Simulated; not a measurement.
## Geometry relaxation of Ti₉O₁₆ (part 1 of 4)

The run: geometry relaxation of Ti₉O₁₆ (defect cell, 25 atoms in the cell). Method and program: DFT PBE+U, scalar-relativistic, plane waves, PAW, Ueff = 4 eV on Ti d, spin-polarised.

The structure derives from a Materials Project entry. It belongs to a series of runs on one base structure; here: Ti interstitial, charge +0, atoms relaxed at the host's cell. Figures and captions count atoms from 1; the log counts them from 0 in places.

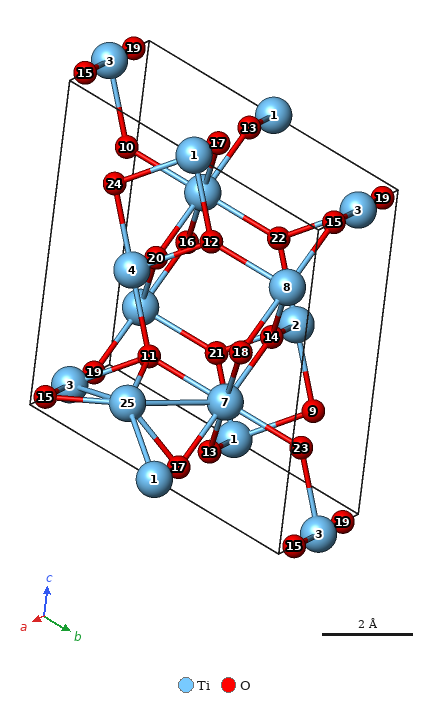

*The structure as given in the input (ball-and-stick view of the cell of the calculation, seen slightly off an axis; atoms are numbered from 1 in the order of the input). An atom can appear more than once, as a periodic image.*

Near neighbours in the periodic cell (some may lie outside the picture): Ti has 6 O at 1.97 to 2.01 Å and 1 Ti at 2.44 Å; Ti has 6 O at 1.97 to 2.01 Å; O has 3 Ti at 1.97 to 2.01 Å; O has 4 Ti at 1.84 to 2.01 Å; Ti has 4 O at 1.84 Å and 4 Ti at 2.44 Å.

### The input
```yaml
crystal:
  lattice:
    - [4.6403500701, -4.6403500701, 0.0]
    - [4.6403500701, 4.6403500701, 0.0]
    - [-4.6403500701, 0.0, 6.01222529]
  atoms:
    - { symbol: Ti, position: [0.0, 0.5, 0.0] }
    - { symbol: Ti, position: [0.25, 0.75, 0.5] }
    - { symbol: Ti, position: [0.5, 0.0, 0.0] }
    - { symbol: Ti, position: [0.75, 0.25, 0.5] }
    - { symbol: Ti, position: [0.125, 0.125, 0.25] }
    - { symbol: Ti, position: [0.375, 0.375, 0.75] }
    - { symbol: Ti, position: [0.625, 0.625, 0.25] }
    - { symbol: Ti, position: [0.875, 0.875, 0.75] }
    - { symbol: O, position: [0.125, 0.8193530348, 0.25] }
    - { symbol: O, position: [0.375, 0.0693530348, 0.75] }
    - { symbol: O, position: [0.625, 0.3193530348, 0.25] }
    - { symbol: O, position: [0.875, 0.5693530348, 0.75] }
    - { symbol: O, position: [0.3056469652, 0.5, 0.0] }
    - { symbol: O, position: [0.5556469652, 0.75, 0.5] }
    - { symbol: O, position: [0.8056469652, 1.0, 0.0] }
    - { symbol: O, position: [0.0556469652, 0.25, 0.5] }
    - { symbol: O, position: [0.6943530348, 0.5, 0.0] }
    - { symbol: O, position: [0.9443530348, 0.75, 0.5] }
    - { symbol: O, position: [0.1943530348, 1.0, 0.0] }
    - { symbol: O, position: [0.4443530348, 0.25, 0.5] }
    - { symbol: O, position: [0.125, 0.4306469652, 0.25] }
    - { symbol: O, position: [0.375, 0.6806469652, 0.75] }
    - { symbol: O, position: [0.625, 0.9306469652, 0.25] }
    - { symbol: O, position: [0.875, 0.1806469652, 0.75] }
    - { symbol: Ti, position: [0.8125, 0.3125, 0.125], spin: 2.0 }
  host:
    lattice:
      - [4.6403500701, 0.0, 0.0]
      - [0.0, 4.6403500701, 0.0]
      - [0.0, 0.0, 3.006112645]
    atoms:
      - { symbol: Ti, position: [0.5, 0.5, 0.0] }
      - { symbol: Ti, position: [0.0, 0.0, 0.5] }
      - { symbol: O, position: [0.6943530348, 0.6943530348, 0.5] }
      - { symbol: O, position: [0.8056469652, 0.1943530348, 0.0] }
      - { symbol: O, position: [0.1943530348, 0.8056469652, 0.0] }
      - { symbol: O, position: [0.3056469652, 0.3056469652, 0.5] }
basis:
  ecutwfc: 420
  xc_grid: 2
kpoints:
  mp_grid: { grid: [2, 2, 2], shift: [0.0, 0.0, 0.0] }
hamiltonian:
  xc: pbe
  hubbard: { sites: [{ species: Ti, l: d, u_eff: 4.0 }] }
scf:
  occupations: { method: gaussian, width: 0.01 }
output:
  forces: true
  stress: false
  eigenvalues: true
  populations: true
  charged_corrections: { defect_position: [0.8125, 0.3125, 0.125] }
magnetization:
  spin_polarized: true
relax:
  adjacent_minimum: "off"
  f_tol: 0.025
  max_steps: 45
```

Machine: 4 threads of Arm Neoverse V2, 24 GiB of memory available, shared host.

Launch command:
```bash
dft run input.yaml --threads 4 --pin off --max-ram 10240MiB --backend cpu --events-out ev --progress --plain --runs-dir out
```

### What the program printed
```
Ti: projections on atomic orbitals take those of the free atom [Ne] 3s2 3p6 3d2 4s2, of charge +0.00 (hamiltonian.pseudopotentials.projection_atoms); the dataset's partial waves leave at most 4.1e-7 of an orbital's norm unspanned inside its sphere
O: projections on atomic orbitals take those of the free atom [He] 2s2 2p4, of charge +0.00 (hamiltonian.pseudopotentials.projection_atoms); the dataset's partial waves leave at most 1.9e-8 of an orbital's norm unspanned inside its sphere
Engine: dft, aarch64-unknown-linux-gnu
Pseudopotentials: kind: paw
Pseudopotential: Ti, paw, valence charge 12, recommended cutoff 420 eV (normal), Ti.paw
Pseudopotential: O, paw, valence charge 6, recommended cutoff 420 eV (normal), O.paw
Functional definition: PBE
  parameter kappa = 0.804
  parameter beta = 0.06672455060314922
  exchange = pbe_x(kappa = kappa, mu = beta*pi^2/3)
  correlation = pbe_c(beta = beta)
Crystal: 25 atoms, lattice volume = 258.921 Å³
Basis set: ecut = 420 eV, 5029 PW (Γ), exchange–correlation on 90×90×108 points (8 copies of the dense FFT grid, shifted against one another)
Bands: 128, of which v1, the nominal top of the filled ones, is band 102 counted from 1 (101 counted from 0)
Symmetry: 4 space group operations
Space group: I-4 (ITA 82), of the structure as read, at distance tolerance 6.4e-5 Å
Magnetic group: BNS 82.39 (UNI 699), of the structure as read, at distance tolerance 6.4e-5 Å
k-points: 4 of 8
Non-local potential: Ti, projectors of the file, l = 0: 3, l = 1: 2, l = 2: 3, l = 3: 1
Non-local potential: O, projectors of the file, l = 0: 2, l = 1: 2, l = 2: 1
PAW form: soft (Blöchl's): semilocal exchange-correlation on the pseudo side does not see the compensation charge
PAW one-centre angular grid: Ti, 590 points (default); XC on 64 Gauss nodes
PAW one-centre angular grid: O, 110 points (default); XC on 64 Gauss nodes
Initial density: superposition of atomic densities (chi_scale 0.1, normalization cell, long waves kept (reshape's long-wave potential 0.16 eV rms))
Starting moments: Σ|m| = 2 μB on 1 of 25 sites
Initial wavefunctions: pseudopotential atomic-orbital guess
Functional: x = pbe(κ = 0.804, μ = 0.2195149727645171), c = pbe(β = 0.06672455060314922)
SCF iter   1: F=—  HF=-31583.948076 eV  |F-HF|=—  |Δ(HF+E_count)|=         —  Δρ=8.58e-2 (↑8.58e-2 ↓4.78e-2)  dr2=8.00e1  dr2_m=1.63e0  M=4.000 μB ∫|m|=4.035 μB  β_m=1.00  ethr=3.10e-3  ⟨swp⟩=5.5  Hψ=3723  notcnv=0  defer=30
preconditioner: auto → Resta (q_TF=auto, 2.622 Å⁻¹)  ε∞=7.6  [insulator: Δε(μ)=0.431 eV  Ē_g=10.357 eV  σ=0.010 eV  W_gap=1.00  n_scr=68 (ndim 8)  ℏωp=26.5 eV  f_vac=0.000  D(μ)=0.00/eV (n_scr^D=0)  ε∞_Penn≈7.6]
spin=Collinear: Resta preconditioning applied to the charge; magnetization (m = ρ↑ − ρ↓) channel mixes plain (no charge-response kernel on spin).
SCF iter   2: F=—  HF=-31574.971269 eV  |F-HF|=—  |Δ(HF+E_count)|=    8.98e0  Δρ=4.28e-2 (↑4.28e-2 ↓3.38e-2)  dr2=1.01e1  dr2_m=1.73e0  M=2.000 μB ∫|m|=2.304 μB  β_m=0.30  ethr=3.10e-3  ⟨swp⟩=3.1  Hψ=2032  notcnv=0  defer=160
SCF iter   3: F=—  HF=-31574.734428 eV  |F-HF|=—  |Δ(HF+E_count)|=   2.37e-1  Δρ=2.92e-2 (↑2.92e-2 ↓2.43e-2)  dr2=3.75e0  dr2_m=9.32e-1  M=2.000 μB ∫|m|=2.307 μB  β_m=0.30  ethr=3.10e-3  ⟨swp⟩=2.5  Hψ=1395  notcnv=0  defer=158
SCF iter   4: F=—  HF=-31574.791186 eV  |F-HF|=—  |Δ(HF+E_count)|=   5.68e-2  Δρ=1.82e-2 (↑1.82e-2 ↓1.73e-2)  dr2=9.53e-1  dr2_m=5.24e-1  M=2.000 μB ∫|m|=2.349 μB  β_m=0.30  ethr=1.84e-3  ⟨swp⟩=3.1  Hψ=2259  notcnv=0  defer=161
SCF iter   5: F=—  HF=-31575.072994 eV  |F-HF|=—  |Δ(HF+E_count)|=   2.82e-1  Δρ=1.53e-2 (↑1.53e-2 ↓1.19e-2)  dr2=2.57e-1  dr2_m=3.98e-1  M=2.000 μB ∫|m|=2.333 μB  β_m=0.30  ethr=4.67e-4  ⟨swp⟩=4.2  Hψ=1845  notcnv=0  defer=161
SCF iter   6: F=—  HF=-31575.272637 eV  |F-HF|=—  |Δ(HF+E_count)|=   2.00e-1  Δρ=1.15e-2 (↑1.15e-2 ↓9.64e-3)  dr2=8.38e-2  dr2_m=2.51e-1  M=2.000 μB ∫|m|=2.361 μB  β_m=0.30  ethr=1.26e-4  ⟨swp⟩=3.8  Hψ=1315  notcnv=0  defer=163
SCF iter   7: F=—  HF=-31575.424346 eV  |F-HF|=—  |Δ(HF+E_count)|=   1.52e-1  Δρ=8.77e-3 (↑7.41e-3 ↓8.77e-3)  dr2=1.25e-2  dr2_m=1.53e-1  M=2.000 μB ∫|m|=2.357 μB  β_m=0.30  ethr=4.11e-5  ⟨swp⟩=3.4  Hψ=1523  notcnv=0  defer=162
SCF iter   8: F=—  HF=-31575.524916 eV  |F-HF|=—  |Δ(HF+E_count)|=   1.01e-1  Δρ=7.68e-3 (↑7.68e-3 ↓6.94e-3)  dr2=8.30e-3  dr2_m=1.26e-1  M=2.000 μB ∫|m|=2.367 μB  β_m=0.30  ethr=6.12e-6  ⟨swp⟩=3.1  Hψ=1858  notcnv=0  defer=162
Mixer restart at iter 8: flushing history
spin-set hold released at iteration 8 (site moments contracting): the magnetisation degrees of freedom join the quasi-Newton model from the next iteration; the mixer history was flushed
SCF iter   9: F=—  HF=-31575.602998 eV  |F-HF|=—  |Δ(HF+E_count)|=   7.81e-2  Δρ=7.26e-3 (↑7.26e-3 ↓5.90e-3)  dr2=1.46e-2  dr2_m=1.01e-1  M=2.000 μB ∫|m|=2.372 μB  β_m=0.44  ethr=4.07e-6  ⟨swp⟩=3.5  Hψ=1473  notcnv=0  defer=162
SCF iter  10: F=—  HF=-31575.807581 eV  |F-HF|=—  |Δ(HF+E_count)|=         —  Δρ=5.19e-3 (↑3.52e-3 ↓5.19e-3)  dr2=1.19e-2  dr2_m=4.29e-2  M=2.000 μB ∫|m|=2.408 μB  β_m=0.65  ethr=4.07e-6  ⟨swp⟩=4.5  Hψ=2276  notcnv=0  defer=156
Mixer restart at iter 10: flushing history
SCF iter  11: F=—  HF=-31575.928845 eV  |F-HF|=—  |Δ(HF+E_count)|=         —  Δρ=7.90e-3 (↑7.90e-3 ↓5.99e-3)  dr2=2.80e-2  dr2_m=1.10e-1  M=2.000 μB ∫|m|=2.613 μB  β_m=1.00  ethr=4.07e-6  ⟨swp⟩=4.0  Hψ=2131  notcnv=0  defer=158
Mixer restart at iter 11: flushing history
SCF iter  12: F=—  HF=-31576.031696 eV  |F-HF|=—  |Δ(HF+E_count)|=   1.03e-1  Δρ=4.59e-3 (↑1.27e-3 ↓4.59e-3)  dr2=3.86e-2  dr2_m=1.80e-2  M=2.000 μB ∫|m|=2.790 μB  β_m=0.65  ethr=2.45e-5  ⟨swp⟩=4.0  Hψ=2129  notcnv=0  defer=158
SCF iter  13: F=—  HF=-31576.060074 eV  |F-HF|=—  |Δ(HF+E_count)|=   2.84e-2  Δρ=3.46e-3 (↑3.46e-3 ↓1.82e-3)  dr2=1.88e-2  dr2_m=1.49e-2  M=2.000 μB ∫|m|=2.901 μB  β_m=0.79  ethr=1.89e-5  ⟨swp⟩=2.4  Hψ=1981  notcnv=0  defer=166
SCF iter  14: F=—  HF=-31576.082163 eV  |F-HF|=—  |Δ(HF+E_count)|=   2.21e-2  Δρ=2.76e-3 (↑9.09e-4 ↓2.76e-3)  dr2=1.11e-2  dr2_m=7.39e-3  M=2.000 μB ∫|m|=3.003 μB  β_m=0.39  ethr=9.24e-6  ⟨swp⟩=3.8  Hψ=1726  notcnv=0  defer=166
SCF iter  15: F=—  HF=-31576.102598 eV  |F-HF|=—  |Δ(HF+E_count)|=   2.04e-2  Δρ=1.09e-3 (↑1.09e-3 ↓1.05e-3)  dr2=1.12e-3  dr2_m=2.34e-3  M=2.000 μB ∫|m|=3.153 μB  β_m=0.67  ethr=5.42e-6  ⟨swp⟩=2.8  Hψ=1870  notcnv=0  defer=166
SCF iter  16: F=—  HF=-31576.109809 eV  |F-HF|=—  |Δ(HF+E_count)|=   7.21e-3  Δρ=4.82e-4 (↑2.73e-4 ↓4.82e-4)  dr2=4.81e-4  dr2_m=2.05e-4  M=2.000 μB ∫|m|=3.329 μB  β_m=0.80  ethr=5.50e-7  ⟨swp⟩=4.5  Hψ=2244  notcnv=0  defer=166
SCF iter  17: F=—  HF=-31576.110732 eV  |F-HF|=—  |Δ(HF+E_count)|=         —  Δρ=2.59e-4 (↑2.59e-4 ↓1.72e-4)  dr2=1.01e-4  dr2_m=7.35e-5  M=2.000 μB ∫|m|=3.288 μB  β_m=1.00  ethr=2.36e-7  ⟨swp⟩=2.5  Hψ=1964  notcnv=0  defer=166
Mixer restart at iter 17: flushing history
SCF iter  18: F=—  HF=-31574.911063 eV  |F-HF|=—  |Δ(HF+E_count)|=         —  Δρ=1.31e-2 (↑1.31e-2 ↓1.25e-4)  dr2=5.89e-1  dr2_m=1.01e-1  M=2.000 μB ∫|m|=3.171 μB  ethr=2.45e-5  ⟨swp⟩=3.0  Hψ=1428  notcnv=0  defer=166
Mixer restart at iter 18: flushing history
SCF iter  19: F=—  HF=-31576.110504 eV  |F-HF|=—  |Δ(HF+E_count)|=         —  Δρ=2.07e-4 (↑2.07e-4 ↓1.38e-4)  dr2=1.21e-4  dr2_m=3.94e-5  M=2.000 μB ∫|m|=3.285 μB  β_m=0.80  ethr=4.96e-8  ⟨swp⟩=5.0  Hψ=2279  notcnv=0  defer=158
SCF iter  20: F=—  HF=-31576.110640 eV  |F-HF|=—  |Δ(HF+E_count)|=   1.37e-4  Δρ=1.52e-4 (↑1.21e-4 ↓1.52e-4)  dr2=8.56e-5  dr2_m=1.98e-5  M=2.000 μB ∫|m|=3.291 μB  β_m=0.90  ethr=4.96e-8  ⟨swp⟩=3.0  Hψ=1951  notcnv=0  defer=160
SCF iter  21: F=—  HF=-31576.110732 eV  |F-HF|=—  |Δ(HF+E_count)|=   9.17e-5  Δρ=1.55e-4 (↑1.55e-4 ↓9.80e-5)  dr2=1.13e-4  dr2_m=1.10e-5  M=2.000 μB ∫|m|=3.296 μB  β_m=0.53  ethr=4.20e-8  ⟨swp⟩=3.1  Hψ=1813  notcnv=0  defer=160
SCF iter  22: F=—  HF=-31576.110777 eV  |F-HF|=—  |Δ(HF+E_count)|=   4.52e-5  Δρ=6.89e-5 (↑6.89e-5 ↓4.97e-5)  dr2=1.71e-5  dr2_m=3.29e-6  M=2.000 μB ∫|m|=3.300 μB  β_m=0.68  ethr=4.20e-8  ⟨swp⟩=3.5  Hψ=1809  notcnv=0  defer=160
iter 23 did not close the SCF: its close was put off for a magnetic moment that had not settled (scf_convergence_deferred on its scf_iter line)
SCF iter  23: F=-31576.110813 eV  HF=-31576.110810 eV  |F-HF|=2.46e-6  |Δ(HF+E_count)|=   3.32e-5  Δρ=2.78e-5 (↑2.78e-5 ↓1.58e-5)  dr2=1.30e-6  dr2_m=6.44e-7  M=2.000 μB ∫|m|=3.306 μB  β_m=0.84  ethr=7.66e-9  ⟨swp⟩=13.9  Hψ=5707  notcnv=0
SCF iter  24: F=-31576.110818 eV  HF=-31576.110818 eV  |F-HF|=2.23e-7  |Δ(HF+E_count)|=   7.60e-6  Δρ=1.88e-5 (↑1.88e-5 ↓1.09e-5)  dr2=1.39e-6  dr2_m=1.88e-7  M=2.000 μB ∫|m|=3.306 μB  ethr=6.35e-10  ⟨swp⟩=2.5  Hψ=3261  notcnv=0
SCF 1 converged in 24 iterations: F = -31576.110818 eV  dr2 = 1.39e-6
  greatest PAW one-centre occupation: 0.999 electrons in one spin orbital (limit 2), on the Ti atom at site 7 (counted from 0), in its partial waves of l = 0
relax step   1: F+E_penalty+E_count = -31576.11081784 eV  Δ(F+E_penalty+E_count) = +0.000e0 eV  max|allowed force component| = 4.630e0 eV/Å  Δτ_max = 0.0000 Å  (24 SCF iters, dr2 threshold 1.56e-5 eV, accepted)
Initial density: handed on by an earlier stage of this run
Starting moments: Σ|m| = 2 μB on 1 of 25 sites; this step starts from the density that it was given
Initial wavefunctions: those handed on with the density
iter 1 solved again at ethr=1.16e-3 eV; its pass at ethr=3.10e-3 eV (dr2=2.37e0 eV) is discarded
SCF iter   1: F=—  HF=-31578.446686 eV  |F-HF|=—  |Δ(HF+E_count)|=         —  Δρ=1.56e-2 (↑1.56e-2 ↓1.38e-2)  dr2=2.38e0  dr2_m=1.43e-1  M=2.771 μB ∫|m|=3.579 μB  β_m=0.30  ethr=1.16e-3  ⟨swp⟩=1.2  Hψ=3495  notcnv=0  defer=105
preconditioner: auto → Kerker (q_TF=auto, 2.622 Å⁻¹)  [metal: Δε(μ)=0.010 eV  Ē_g=10.140 eV  σ=0.010 eV  W_gap=0.44  n_scr=68 (ndim 8)  ℏωp=26.5 eV  f_vac=0.019  D(μ)=40.78/eV (n_scr^D=670)]
spin=Collinear: Kerker preconditioning applied to the charge; magnetization (m = ρ↑ − ρ↓) channel mixes plain (no charge-response kernel on spin).
SCF iter   2: F=—  HF=-31578.360487 eV  |F-HF|=—  |Δ(HF+E_count)|=   8.62e-2  Δρ=9.00e-3 (↑9.00e-3 ↓5.56e-3)  dr2=5.49e-1  dr2_m=3.79e-2  M=2.353 μB ∫|m|=3.505 μB  β_m=0.39  ethr=1.16e-3  ⟨swp⟩=2.1  Hψ=961  notcnv=0  defer=105
preconditioner: auto → Resta (q_TF=auto, 2.622 Å⁻¹)  ε∞=7.8  [insulator: Δε(μ)=0.014 eV  Ē_g=10.150 eV  σ=0.010 eV  W_gap=0.66  n_scr=68 (ndim 8)  ℏωp=26.5 eV  f_vac=0.019  D(μ)=24.71/eV (n_scr^D=298)  ε∞_Penn≈7.8]
spin=Collinear: Resta preconditioning applied to the charge; magnetization (m = ρ↑ − ρ↓) channel mixes plain (no charge-response kernel on spin).
SCF iter   3: F=—  HF=-31578.368018 eV  |F-HF|=—  |Δ(HF+E_count)|=   7.53e-3  Δρ=4.78e-3 (↑4.28e-3 ↓4.78e-3)  dr2=6.07e-2  dr2_m=2.24e-2  M=2.000 μB ∫|m|=3.504 μB  β_m=0.69  ethr=2.69e-4  ⟨swp⟩=2.6  Hψ=1261  notcnv=0  defer=136
SCF iter   4: F=—  HF=-31578.415534 eV  |F-HF|=—  |Δ(HF+E_count)|=   4.75e-2  Δρ=1.91e-3 (↑1.91e-3 ↓1.38e-3)  dr2=2.15e-2  dr2_m=2.21e-3  M=2.000 μB ∫|m|=3.589 μB  β_m=0.70  ethr=2.97e-5  ⟨swp⟩=2.4  Hψ=2007  notcnv=0  defer=161
SCF iter   5: F=—  HF=-31578.418670 eV  |F-HF|=—  |Δ(HF+E_count)|=   3.14e-3  Δρ=1.04e-3 (↑1.04e-3 ↓7.02e-4)  dr2=5.51e-3  dr2_m=5.51e-4  M=2.000 μB ∫|m|=3.644 μB  β_m=0.67  ethr=1.05e-5  ⟨swp⟩=3.0  Hψ=1608  notcnv=0  defer=161
SCF iter   6: F=—  HF=-31578.418744 eV  |F-HF|=—  |Δ(HF+E_count)|=   7.40e-5  Δρ=4.54e-4 (↑4.54e-4 ↓2.93e-4)  dr2=5.72e-4  dr2_m=2.02e-4  M=2.000 μB ∫|m|=3.656 μB  β_m=0.78  ethr=2.70e-6  ⟨swp⟩=2.0  Hψ=1537  notcnv=0  defer=161
SCF iter   7: F=—  HF=-31578.419385 eV  |F-HF|=—  |Δ(HF+E_count)|=   6.41e-4  Δρ=2.59e-4 (↑2.59e-4 ↓1.59e-4)  dr2=2.76e-4  dr2_m=3.90e-5  M=2.000 μB ∫|m|=3.666 μB  β_m=0.84  ethr=2.81e-7  ⟨swp⟩=2.1  Hψ=1692  notcnv=0  defer=161
SCF iter   8: F=—  HF=-31578.419676 eV  |F-HF|=—  |Δ(HF+E_count)|=   2.91e-4  Δρ=1.72e-4 (↑1.72e-4 ↓1.11e-4)  dr2=1.28e-4  dr2_m=1.25e-5  M=2.000 μB ∫|m|=3.674 μB  β_m=0.87  ethr=1.35e-7  ⟨swp⟩=2.2  Hψ=1699  notcnv=0  defer=161
SCF iter   9: F=—  HF=-31578.419792 eV  |F-HF|=—  |Δ(HF+E_count)|=   1.15e-4  Δρ=1.28e-4 (↑1.28e-4 ↓8.42e-5)  dr2=6.47e-5  dr2_m=7.38e-6  M=2.000 μB ∫|m|=3.677 μB  β_m=0.94  ethr=6.29e-8  ⟨swp⟩=2.2  Hψ=1562  notcnv=0  defer=161
SCF iter  10: F=—  HF=-31578.419904 eV  |F-HF|=—  |Δ(HF+E_count)|=   1.12e-4  Δρ=1.04e-4 (↑1.04e-4 ↓5.47e-5)  dr2=5.39e-5  dr2_m=3.68e-6  M=2.000 μB ∫|m|=3.677 μB  β_m=0.93  ethr=3.17e-8  ⟨swp⟩=11.8  Hψ=4820  notcnv=0
SCF iter  11: F=-31578.419946 eV  HF=-31578.419948 eV  |F-HF|=2.30e-6  |Δ(HF+E_count)|=   4.48e-5  Δρ=3.48e-5 (↑3.48e-5 ↓3.16e-5)  dr2=6.36e-6  dr2_m=5.39e-7  M=2.000 μB ∫|m|=3.677 μB  ethr=2.64e-8  ⟨swp⟩=5.8  Hψ=3447  notcnv=0
SCF 2 converged in 11 iterations: F = -31578.419946 eV  dr2 = 6.36e-6
[... from here on the iterations of each SCF are left out, up to the last one ...]
relax step   2: F+E_penalty+E_count = -31578.41994617 eV  Δ(F+E_penalty+E_count) = -2.309e0 eV  max|allowed force component| = 2.006e0 eV/Å  Δτ_max = 0.1064 Å  (11 SCF iters, dr2 threshold 1.00e-4 eV, accepted)
[... from here on the SCF iterations and repeated set-up lines of each step are left out, up to the last step ...]
SCF 3 converged in 10 iterations: F = -31579.036831 eV  dr2 = 1.10e-5
relax step   3: F+E_penalty+E_count = -31579.03683142 eV  Δ(F+E_penalty+E_count) = -6.169e-1 eV  max|allowed force component| = 4.382e-1 eV/Å  Δτ_max = 0.1076 Å  (10 SCF iters, dr2 threshold 1.00e-4 eV, accepted)
SCF 4 converged in 8 iterations: F = -31579.097732 eV  dr2 = 5.25e-6
relax step   4: F+E_penalty+E_count = -31579.09773221 eV  Δ(F+E_penalty+E_count) = -6.090e-2 eV  max|allowed force component| = 2.547e-1 eV/Å  Δτ_max = 0.1065 Å  (8 SCF iters, dr2 threshold 1.20e-5 eV, accepted)
SCF 5 converged in 9 iterations: F = -31579.123171 eV  dr2 = 2.17e-6
relax step   5: F+E_penalty+E_count = -31579.12317081 eV  Δ(F+E_penalty+E_count) = -2.544e-2 eV  max|allowed force component| = 8.201e-2 eV/Å  Δτ_max = 0.0209 Å  (9 SCF iters, dr2 threshold 4.05e-6 eV, accepted)
SCF 6 converged in 9 iterations: F = -31579.129831 eV  dr2 = 1.70e-7
relax step   6: F+E_penalty+E_count = -31579.12983113 eV  Δ(F+E_penalty+E_count) = -6.660e-3 eV  max|allowed force component| = 3.393e-2 eV/Å  Δτ_max = 0.0100 Å  (9 SCF iters, dr2 threshold 6.97e-7 eV, accepted)
```

The PBE+U relaxation behind this (25 atoms in its input) took 60 s of wall time on 4 threads of Arm Neoverse V2. The machine was shared, and the program was a development build.
